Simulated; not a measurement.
# Rb: energies, forces and stress near the listed structure

How do energy, forces, pressure and gap of Rb change under random distortions, further strains and shifts, distortions that keep the symmetry, other functionals? Each case is one self-consistent run.

Computed with an electronic-structure code (DFT PBE, scalar-relativistic, plane waves, PAW, unless a step's input says otherwise).

2 further runs of the same task are left out: 2 that didn't finish.

### Step 1. Starting point

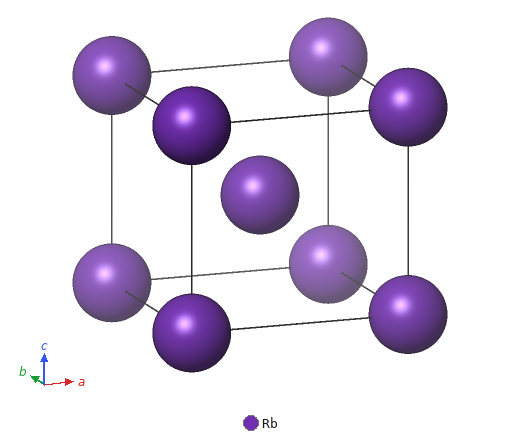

Start, viewed slightly off an axis; rubidium purple. Atoms on the faces are drawn again on the opposite ones. The cell drawn here is the conventional one.

Coordinates:

```xyz
1
Lattice="-2.9545 2.9545 2.7308 2.9545 -2.9545 2.7308 2.9545 2.9545 -2.7308" Properties=species:S:1:pos:R:3 pbc="T T T"
Rb    0.0000    0.0000    0.0000
```

The structure comes from the Materials Project (structure only).

### Step 2. A change within the space group

The change: strain xx, yy, zz, yz, xz, xy = +1.4, +1.4, -7.6, +0.0, +0.0, +0.0 %.

The input, input.yaml:

```yaml
crystal:
  lattice:
    - [-2.9957863922, 2.9957863922, 2.5232190353]
    - [2.9957863922, -2.9957863922, 2.5232190353]
    - [2.9957863922, 2.9957863922, -2.5232190353]
  atoms:
    - { symbol: Rb, position: [0.0, 0.0, 0.0] }
basis:
  ecutwfc: 420
kpoints:
  mp_grid: { grid: [10, 10, 10] }
hamiltonian:
  xc: pbe
scf:
  occupations: { method: gaussian, width: 0.1 }
output:
  forces: true
  stress: true
  eigenvalues: true
```

Launch:

```
$ dft run input.yaml --threads 1 --pin off --max-ram 1331MiB --backend cpu --events-out ev --progress --plain --runs-dir out
```

Log, cut to the lines that bear on the results:

```text
Warning: RAYON_NUM_THREADS=1 ignored (pool sized by the plan → 1); use --threads N
[...]
Pseudopotentials: kind: paw
Pseudopotential: Rb, paw, valence charge 9, recommended cutoff 420 eV (normal), Rb.paw
Functional definition: PBE
[...]
Crystal: 1 atoms, lattice volume = 90.581 Å³
Basis set: ecut = 420 eV, 1793 PW (Γ), exchange–correlation on 72×72×72 points (8 copies of the dense FFT grid, shifted against one another)
Bands: 9, of which v1, the nominal top of the filled ones, is band 5 counted from 1 (4 counted from 0)
Symmetry: 16 space group operations
Space group: I4/mmm (ITA 139), of the structure as read, at distance tolerance 4.5e-5 Å
k-points: 102 of 1000
[...]
SCF iter   1: F=—  HF=-3267.344544 eV  |F-HF|=—  |Δ(HF+E_count)|=         —  Δρ=3.34e-4  dr2=2.69e-4  ethr=1.77e-3  ⟨swp⟩=7.5  Hψ=7754  notcnv=0
[...]
SCF iter   6: F=-3267.345193 eV  HF=-3267.345193 eV  |F-HF|=8.22e-9  |Δ(HF+E_count)|=   1.76e-7  Δρ=2.31e-6  dr2=9.41e-9  ethr=1.11e-9  ⟨swp⟩=7.2  Hψ=5019  notcnv=0
[...]
SCF converged after 6 iterations
Free energy (F): -3267.345193 eV
[...]
E sigma→0 (E₀):  -3267.342547 eV
Entropy (-TS):   -0.005291 eV (-5.291 meV/atom)
Fermi energy:    1.937779 eV
[...]
--- Forces (eV/Å), atoms counted from 1 ---
  atom   1  Rb     0.00000000     0.00000000     0.00000000
[...]
--- Stress (GPa, compression-positive) ---
       -0.036682       0.000000       0.000000
        0.000000      -0.036682       0.000000
        0.000000       0.000000       0.183989
  P = ⅓ Tr σ = 0.0369 GPa (0.369 kbar)
--- Band table (eV; the first three rows and the last of 102) ---
  k-point 0: bands = ["-26.9409", "-10.9836", "-10.9836", "-10.9800", "-0.0150", "5.0961", "5.9493", "6.0552", "6.0552"]
[...]
```

It took 9.2 s on 1 thread of an x86-64 CPU, shared host; peak memory 0.43 GiB.

### Step 3. Variant: scf.algorithm density_mixing, lower_state_search off

Edit input.yaml of step 2 so:

```diff
@@ -15,5 +15,7 @@
   occupations: { method: gaussian, width: 0.1 }
+  algorithm: density_mixing
+  lower_state_search: "off"
 output:
   forces: true
+  eigenvalues: true
   stress: true
-  eigenvalues: true
```

Launch:

```
$ dft run input.yaml --threads 1 --pin off --max-ram 1331MiB --backend cpu --events-out ev --progress --plain --runs-dir out
```

Log, cut to the lines that bear on the results:

```text
Warning: RAYON_NUM_THREADS=1 ignored (pool sized by the plan → 1); use --threads N
[...]
[... 3 set-up lines as earlier in the session ...]
[...]
Crystal: 1 atoms, lattice volume = 90.581 Å³
Basis set: ecut = 420 eV, 1793 PW (Γ), exchange–correlation on 72×72×72 points (8 copies of the dense FFT grid, shifted against one another)
Bands: 9, of which v1, the nominal top of the filled ones, is band 5 counted from 1 (4 counted from 0)
[... 2 set-up lines as earlier in the session ...]
k-points: 102 of 1000
[...]
SCF iter   1: F=—  HF=-3267.344544 eV  |F-HF|=—  |Δ(HF+E_count)|=         —  Δρ=3.34e-4  dr2=2.69e-4  ethr=1.77e-3  ⟨swp⟩=7.5  Hψ=7754  notcnv=0
[...]
SCF iter   6: F=-3267.345193 eV  HF=-3267.345193 eV  |F-HF|=8.22e-9  |Δ(HF+E_count)|=   1.76e-7  Δρ=2.31e-6  dr2=9.41e-9  ethr=1.11e-9  ⟨swp⟩=7.2  Hψ=5019  notcnv=0
[...]
SCF converged after 6 iterations
Free energy (F): -3267.345193 eV
[...]
E sigma→0 (E₀):  -3267.342547 eV
Entropy (-TS):   -0.005291 eV (-5.291 meV/atom)
Fermi energy:    1.937779 eV
[...]
--- Forces (eV/Å), atoms counted from 1 ---
  atom   1  Rb     0.00000000     0.00000000     0.00000000
[...]
--- Stress (GPa, compression-positive) ---
       -0.036682       0.000000       0.000000
        0.000000      -0.036682       0.000000
        0.000000       0.000000       0.183989
  P = ⅓ Tr σ = 0.0369 GPa (0.369 kbar)
--- Band table (eV; the first three rows and the last of 102) ---
  k-point 0: bands = ["-26.9409", "-10.9836", "-10.9836", "-10.9800", "-0.0150", "5.0961", "5.9493", "6.0552", "6.0552"]
[...]
```

It took 13 s on 1 thread of an x86-64 CPU, shared host; peak memory 0.43 GiB.

```csv
run,ending,energy change,pressure (GPa),gap (eV),force (eV/Å),cycles,time
step 2,converged,0,0.0,0.00,0.00,6,9.2 s
variant,converged,0.0 meV/atom,0.0,0.00,0.00,6,13 s
```

The changed input (solver and search for lower states) leaves the energy the same to the digits printed.

### Step 4. A change within a subgroup

Against the listed cell: strain xx, yy, zz, yz, xz, xy = +0.2, -5.3, -6.2, +2.0, +0.0, +0.0 %.

The input, input.yaml:

```yaml
crystal:
  lattice:
    - [-2.9615435997, 2.8504521798, 2.6202259925]
    - [2.9615435997, -2.742911496, 2.5038773154]
    - [2.9615435997, 2.742911496, -2.5038773154]
  atoms:
    - { symbol: Rb, position: [0.0, 0.0, 0.0] }
basis:
  ecutwfc: 420
kpoints:
  mp_grid: { grid: [10, 10, 10] }
hamiltonian:
  xc: pbe
scf:
  occupations: { method: gaussian, width: 0.1 }
output:
  forces: true
  stress: true
  eigenvalues: true
  populations: true
  write_density: true
  write_potential: true
  elf: true
  volumetric_format: npy
```

Launch:

```
$ dft run input.yaml --threads 1 --pin off --max-ram 1331MiB --backend cpu --events-out ev --progress --plain --runs-dir out
```

Log, cut to the lines that bear on the results:

```text
Warning: RAYON_NUM_THREADS=1 ignored (pool sized by the plan → 1); use --threads N
[...]
[... 3 set-up lines as earlier in the session ...]
[...]
Crystal: 1 atoms, lattice volume = 84.844 Å³
Basis set: ecut = 420 eV, 1645 PW (Γ), exchange–correlation on 72×64×64 points (8 copies of the dense FFT grid, shifted against one another)
Bands: 9, of which v1, the nominal top of the filled ones, is band 5 counted from 1 (4 counted from 0)
Symmetry: 4 space group operations
Space group: C2/m (ITA 12), of the structure as read, at distance tolerance 4.4e-5 Å
k-points: 282 of 1000
[...]
SCF iter   1: F=—  HF=-3267.343016 eV  |F-HF|=—  |Δ(HF+E_count)|=         —  Δρ=2.10e-4  dr2=7.58e-5  ethr=1.77e-3  ⟨swp⟩=7.4  Hψ=21433  notcnv=0
[...]
SCF iter   6: F=-3267.343626 eV  HF=-3267.343626 eV  |F-HF|=1.45e-9  |Δ(HF+E_count)|=   4.13e-8  Δρ=3.32e-6  dr2=1.26e-8  ethr=9.11e-10  ⟨swp⟩=7.8  Hψ=15978  notcnv=0
[...]
SCF converged after 6 iterations
Free energy (F): -3267.343626 eV
[...]
E sigma→0 (E₀):  -3267.341199 eV
Entropy (-TS):   -0.004853 eV (-4.853 meV/atom)
Fermi energy:    2.237025 eV
[...]
--- Forces (eV/Å), atoms counted from 1 ---
  atom   1  Rb     0.00000000     0.00000000     0.00000000
[...]
--- Stress (GPa, compression-positive) ---
        0.219769      -0.000000      -0.000000
       -0.000000       0.178491      -0.061254
       -0.000000      -0.061254       0.317523
  P = ⅓ Tr σ = 0.2386 GPa (2.386 kbar)
--- Band table (eV; the first three rows and the last of 282) ---
  k-point 0: bands = ["-26.6235", "-10.6601", "-10.6577", "-10.6560", "0.1806", "5.5919", "6.1460", "6.3178", "6.5376"]
[...]
--- Löwdin populations: 1 site ---
  site symbol       q [e]
     0     Rb      8.9743
  spilling = 0.002851 (of n_electrons = 9.000000)
```

It took 42 s on 1 thread of an x86-64 CPU, shared host; peak memory 0.53 GiB.

Site by site:

```csv
atom,Löwdin electrons
Rb1,8.97
```

The maps below are laid out on this run's own conventional cell (a, b, c = 7.428, 5.923, 5.125 Å).

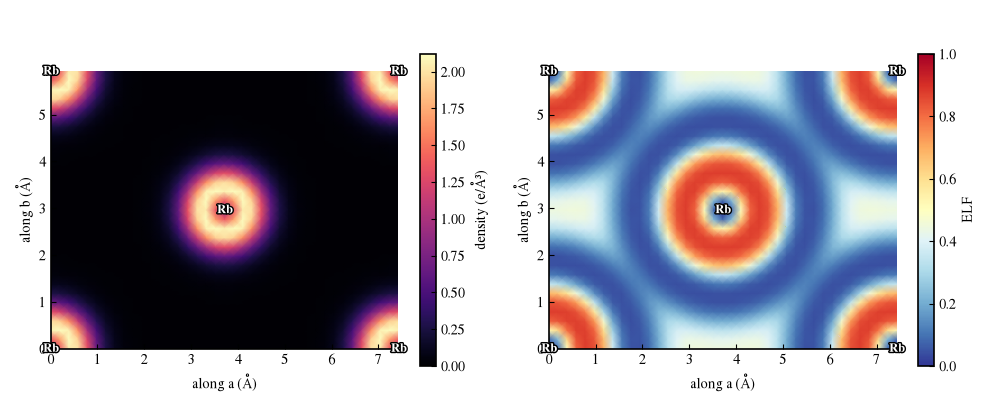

Density (left) and ELF (right) in a lattice plane of the grid's cell (edges 7.43 and 5.92 Å, at 0.000 of the third edge), which holds Rb. Only atoms in the plane are labelled. Both are smooth fields of the valence electrons: close to the nuclei they are not physical.

### Step 5. Random moves and strain, cell strained

Against the listed cell: strain xx, yy, zz, yz, xz, xy = -0.1, +0.7, +3.3, +0.7, +0.5, +0.7 %.

The input, input.yaml:

```yaml
crystal:
  lattice:
    - [-2.9160799959, 2.974176652, 2.8269853494]
    - [2.9443715521, -2.9341970784, 2.8143400386]
    - [2.9577386131, 2.9758556956, -2.7837312957]
  atoms:
    - { symbol: Rb, position: [0.0, 0.0, 0.0] }
basis:
  ecutwfc: 420
kpoints:
  mp_grid: { grid: [10, 10, 10] }
hamiltonian:
  xc: pbe
scf:
  occupations: { method: gaussian, width: 0.1 }
output:
  forces: true
  stress: true
  eigenvalues: true
  populations: true
```

Launch:

```
$ dft run input.yaml --threads 1 --pin off --max-ram 1331MiB --backend cpu --events-out ev --progress --plain --runs-dir out
```

Log:

```text
Warning: RAYON_NUM_THREADS=1 ignored (pool sized by the plan → 1); use --threads N
Engine: dft, x86_64-unknown-linux-gnu
[... 3 set-up lines as earlier in the session ...]
  parameter kappa = 0.804
  parameter beta = 0.06672455060314922
  exchange = pbe_x(kappa = kappa, mu = beta*pi^2/3)
  correlation = pbe_c(beta = beta)
Crystal: 1 atoms, lattice volume = 99.043 Å³
Basis set: ecut = 420 eV, 1945 PW (Γ), exchange–correlation on 72×72×72 points (8 copies of the dense FFT grid, shifted against one another)
Bands: 9, of which v1, the nominal top of the filled ones, is band 5 counted from 1 (4 counted from 0)
Symmetry: 2 space group operations
Space group: P-1 (ITA 2), of the structure as read, at distance tolerance 4.6e-5 Å
k-points: 504 of 1000
Non-local potential: Rb, projectors of the file, l = 0: 3, l = 1: 2, l = 2: 2
PAW form: soft (Blöchl's): semilocal exchange-correlation on the pseudo side does not see the compensation charge
PAW one-centre angular grid: Rb, 110 points (default); XC on 64 Gauss nodes
Initial density: superposition of atomic densities (neutral atoms: chi_scale 0, normalization atom), corrected by the library's trained network
Initial wavefunctions: pseudopotential atomic-orbital guess
Functional: x = pbe(κ = 0.804, μ = 0.2195149727645171), c = pbe(β = 0.06672455060314922)
SCF iter   1: F=—  HF=-3267.343436 eV  |F-HF|=—  |Δ(HF+E_count)|=         —  Δρ=1.81e-4  dr2=3.17e-5  ethr=1.77e-3  ⟨swp⟩=8.0  Hψ=38971  notcnv=0
preconditioner: auto → Kerker (q_TF=auto, 1.829 Å⁻¹)  [metal: Δε(μ)=0.003 eV  Ē_g=3.412 eV  σ=0.100 eV  W_gap=0.02  n_scr=12 (ndim 8)  ℏωp=3.7 eV  f_vac=0.000  D(μ)=1.15/eV (n_scr^D=0)]
SCF iter   2: F=—  HF=-3267.344183 eV  |F-HF|=—  |Δ(HF+E_count)|=   7.47e-4  Δρ=1.29e-4  dr2=2.39e-5  ethr=3.52e-7  ⟨swp⟩=3.2  Hψ=12702  notcnv=0
SCF iter   3: F=—  HF=-3267.344208 eV  |F-HF|=—  |Δ(HF+E_count)|=   2.46e-5  Δρ=6.01e-5  dr2=7.73e-6  ethr=2.66e-7  ⟨swp⟩=1.6  Hψ=4697  notcnv=0
SCF iter   4: F=—  HF=-3267.344218 eV  |F-HF|=—  |Δ(HF+E_count)|=   1.01e-5  Δρ=1.71e-5  dr2=7.95e-7  ethr=8.59e-8  ⟨swp⟩=1.6  Hψ=4697  notcnv=0
iter 5 did not close the SCF: its close was put off for the readings that it lacked (scf_convergence_deferred on its scf_iter line)
SCF iter   5: F=-3267.344219 eV  HF=-3267.344218 eV  |F-HF|=3.80e-8  |Δ(HF+E_count)|=   5.64e-7  Δρ=7.64e-6  dr2=9.50e-8  ethr=8.83e-9  ⟨swp⟩=1.6  Hψ=4695  notcnv=0
SCF iter   6: F=-3267.344219 eV  HF=-3267.344219 eV  |F-HF|=6.87e-10  |Δ(HF+E_count)|=   4.56e-8  Δρ=2.88e-6  dr2=1.51e-8  ethr=1.06e-9  ⟨swp⟩=4.5  Hψ=21578  notcnv=0
SCF 1 converged in 6 iterations: F = -3267.344219 eV  dr2 = 1.51e-8
SCF converged after 6 iterations
Free energy (F): -3267.344219 eV
Harris-Foulkes:  -3267.344219 eV  (|F-HF|=6.87e-10)
Internal energy: -3267.338497 eV  (E = F + TS)
E sigma→0 (E₀):  -3267.341358 eV
Entropy (-TS):   -0.005721 eV (-5.721 meV/atom)
Fermi energy:    1.602328 eV
--- Per-component energies (eV) ---
  E_band       = -122.326979
  E_kinetic    = 190.576705
  E_local      = -726.027570  (includes V_loc(G=0)·N_el)
  E_nonlocal   = 173.508945
  E_hartree    = 205.787609
  E_xc         = -129.133705
  E_vxc        = -134.995847  (∫ρ·V_xc dr)
  E_paw        = -2618.007676  (= ΣΔE_a)
  E_vpaw       = -36.962180  (= ΣTr[D̂ρ^β])
  E_aug_tail   = -0.000001  (compensation charges beyond the density's cutoff)
  E_ewald      = -364.042806
  E_smearing   = -0.005721  (= −TS)
  E_closure    = -0.000000  (closes the sum)
  Σ components = -3267.344219   (vs F -3267.344219, Δ=0.00e0)
--- Forces (eV/Å), atoms counted from 1 ---
  atom   1  Rb     0.00000000     0.00000000     0.00000000
  max |Σ_I F_I| component: 0.00e0 eV/Å
--- Stress (GPa, compression-positive) ---
       -0.192797      -0.019752      -0.014329
       -0.019752      -0.186911      -0.020931
       -0.014329      -0.020931      -0.203005
  P = ⅓ Tr σ = -0.1942 GPa (-1.942 kbar)
--- Band table (eV; the first three rows and the last of 504) ---
  k-point 0: bands = ["-27.3463", "-11.3960", "-11.3949", "-11.3946", "-0.2567", "5.0396", "5.2501", "5.3275", "5.9174"]
  k-point 1: bands = ["-27.3461", "-11.4025", "-11.3971", "-11.3945", "-0.1525", "4.8497", "5.1249", "5.4187", "5.7541"]
  k-point 2: bands = ["-27.3454", "-11.4198", "-11.4022", "-11.3942", "0.1522", "4.2554", "4.8501", "5.7043", "5.7400"]
  k-point 503: bands = ["-27.3414", "-11.4515", "-11.4475", "-11.4403", "2.8517", "2.9703", "4.4582", "4.5306", "4.9579"]
--- Löwdin populations: 1 site ---
  site symbol       q [e]
     0     Rb      8.9706
  spilling = 0.003263 (of n_electrons = 9.000000)
```

It took 94 s on 1 thread of an x86-64 CPU, shared host.

The SCF converged, but the job hit its time limit in the analysis after it, so its record is incomplete and it isn't used below.

### Step 6. Functional and cell changed: LDA

What differs from the listed cell: strain xx, yy, zz, yz, xz, xy = -1.6, -1.6, -1.6, +0.0, +0.0, +0.0 %.

The input, input.yaml:

```yaml
crystal:
  lattice:
    - [-2.9061169572, 2.9061169572, 2.6861139512]
    - [2.9061169572, -2.9061169572, 2.6861139512]
    - [2.9061169572, 2.9061169572, -2.6861139512]
  atoms:
    - { symbol: Rb, position: [0.0, 0.0, 0.0] }
basis:
  ecutwfc: 420
kpoints:
  mp_grid: { grid: [10, 10, 10] }
hamiltonian:
  xc: lda
scf:
  occupations: { method: gaussian, width: 0.1 }
output:
  forces: true
  stress: true
  eigenvalues: true
```

Launch:

```
$ dft run input.yaml --threads 1 --pin off --max-ram 1331MiB --backend cpu --events-out ev --progress --plain --runs-dir out
```

Log, cut to the lines that bear on the results:

```text
Warning: RAYON_NUM_THREADS=1 ignored (pool sized by the plan → 1); use --threads N
[...]
[... 2 set-up lines as earlier in the session ...]
Functional definition: SPW92
[...]
Crystal: 1 atoms, lattice volume = 90.742 Å³
Basis set: ecut = 420 eV, 1769 PW (Γ)
Bands: 9, of which v1, the nominal top of the filled ones, is band 5 counted from 1 (4 counted from 0)
[... 2 set-up lines as earlier in the session ...]
k-points: 102 of 1000
[...]
SCF iter   1: F=—  HF=-3170.736753 eV  |F-HF|=—  |Δ(HF+E_count)|=         —  Δρ=2.63e-3  dr2=2.60e-3  ethr=1.77e-3  ⟨swp⟩=7.2  Hψ=7643  notcnv=0
[...]
SCF iter   6: F=-3170.737022 eV  HF=-3170.737022 eV  |F-HF|=1.75e-8  |Δ(HF+E_count)|=   1.20e-7  Δρ=6.01e-6  dr2=6.57e-8  ethr=1.11e-9  ⟨swp⟩=5.4  Hψ=5399  notcnv=0
[...]
SCF converged after 6 iterations
Free energy (F): -3170.737022 eV
[...]
E sigma→0 (E₀):  -3170.734258 eV
Entropy (-TS):   -0.005529 eV (-5.529 meV/atom)
Fermi energy:    1.722213 eV
[...]
--- Forces (eV/Å), atoms counted from 1 ---
  atom   1  Rb     0.00000000     0.00000000     0.00000000
[...]
--- Stress (GPa, compression-positive) ---
       -0.408777       0.000000       0.000000
        0.000000      -0.408777       0.000000
        0.000000       0.000000      -0.407706
  P = ⅓ Tr σ = -0.4084 GPa (-4.084 kbar)
--- Band table (eV; the first three rows and the last of 102) ---
  k-point 0: bands = ["-27.1351", "-11.1682", "-11.1682", "-11.1672", "-0.2532", "5.0714", "5.4817", "5.4817", "6.0125"]
[...]
```

It took 7.5 s on 1 thread of an x86-64 CPU, shared host; peak memory 0.4 GiB.

### Step 7. A change within the space group

What differs from the listed cell: strain xx, yy, zz, yz, xz, xy = +2.0, +2.0, -7.0, +0.0, +0.0, +0.0 %.

The input, input.yaml:

```yaml
crystal:
  lattice:
    - [-3.014163456, 3.014163456, 2.5402048924]
    - [3.014163456, -3.014163456, 2.5402048924]
    - [3.014163456, 3.014163456, -2.5402048924]
  atoms:
    - { symbol: Rb, position: [0.0, 0.0, 0.0] }
basis:
  ecutwfc: 420
kpoints:
  mp_grid: { grid: [10, 10, 10] }
hamiltonian:
  xc: pbe
scf:
  occupations: { method: gaussian, width: 0.1 }
output:
  forces: true
  stress: true
  eigenvalues: true
  populations: true
  write_density: true
  write_potential: true
  elf: true
  volumetric_format: npy
```

Launch:

```
$ dft run input.yaml --threads 1 --pin off --max-ram 1331MiB --backend cpu --events-out ev --progress --plain --runs-dir out
```

Log, cut to the lines that bear on the results:

```text
Warning: RAYON_NUM_THREADS=1 ignored (pool sized by the plan → 1); use --threads N
[...]
[... 3 set-up lines as earlier in the session ...]
[...]
Crystal: 1 atoms, lattice volume = 92.313 Å³
Basis set: ecut = 420 eV, 1817 PW (Γ), exchange–correlation on 72×72×72 points (8 copies of the dense FFT grid, shifted against one another)
Bands: 9, of which v1, the nominal top of the filled ones, is band 5 counted from 1 (4 counted from 0)
[... 2 set-up lines as earlier in the session ...]
k-points: 102 of 1000
[...]
SCF iter   1: F=—  HF=-3267.344599 eV  |F-HF|=—  |Δ(HF+E_count)|=         —  Δρ=3.43e-4  dr2=2.88e-4  ethr=1.77e-3  ⟨swp⟩=7.5  Hψ=7760  notcnv=0
[...]
SCF iter   6: F=-3267.345351 eV  HF=-3267.345351 eV  |F-HF|=1.17e-8  |Δ(HF+E_count)|=   2.52e-7  Δρ=2.87e-6  dr2=1.54e-8  ethr=1.11e-9  ⟨swp⟩=11.1  Hψ=6636  notcnv=0
[...]
SCF converged after 6 iterations
Free energy (F): -3267.345351 eV
[...]
E sigma→0 (E₀):  -3267.342695 eV
Entropy (-TS):   -0.005311 eV (-5.311 meV/atom)
Fermi energy:    1.858978 eV
[...]
--- Forces (eV/Å), atoms counted from 1 ---
  atom   1  Rb     0.00000000    -0.00000000    -0.00000000
[...]
--- Stress (GPa, compression-positive) ---
       -0.085362      -0.000000      -0.000000
       -0.000000      -0.085362      -0.000000
       -0.000000      -0.000000       0.123160
  P = ⅓ Tr σ = -0.0159 GPa (-0.159 kbar)
--- Band table (eV; the first three rows and the last of 102) ---
  k-point 0: bands = ["-27.0293", "-11.0737", "-11.0737", "-11.0703", "-0.0686", "5.0086", "5.8506", "5.9516", "5.9516"]
[...]
--- Löwdin populations: 1 site ---
  site symbol       q [e]
     0     Rb      8.9711
  spilling = 0.003212 (of n_electrons = 9.000000)
```

Run time: 7.3 s. Hardware: 1 thread of an x86-64 CPU, shared host; peak memory 0.43 GiB.

Per atom:

```csv
atom,Löwdin electrons
Rb1,8.97
```

The maps below are laid out on this run's own conventional cell (a, b, c = 6.028, 6.028, 5.080 Å).

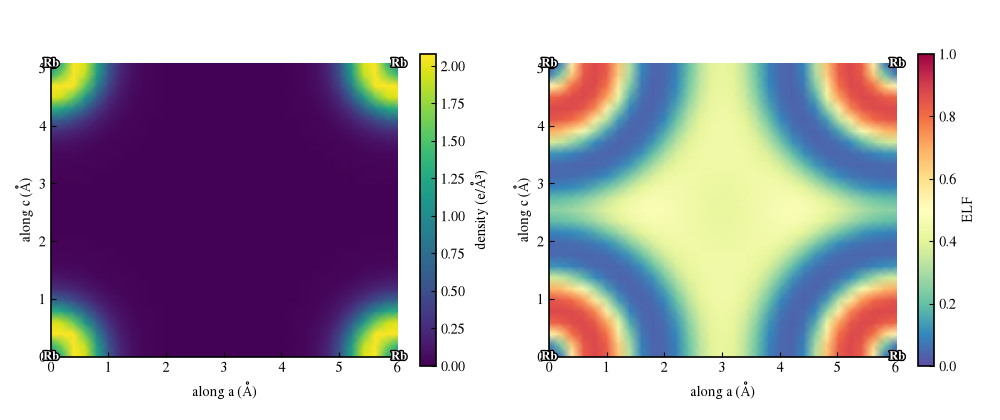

Density (left) and ELF (right) in a lattice plane of the grid's cell (edges 6.03 and 5.08 Å, at 0.000 of the third edge), which holds Rb. Only atoms in the plane are labelled. Both are smooth fields of the valence electrons: close to the nuclei they are not physical.

[end of part 1 of 2]
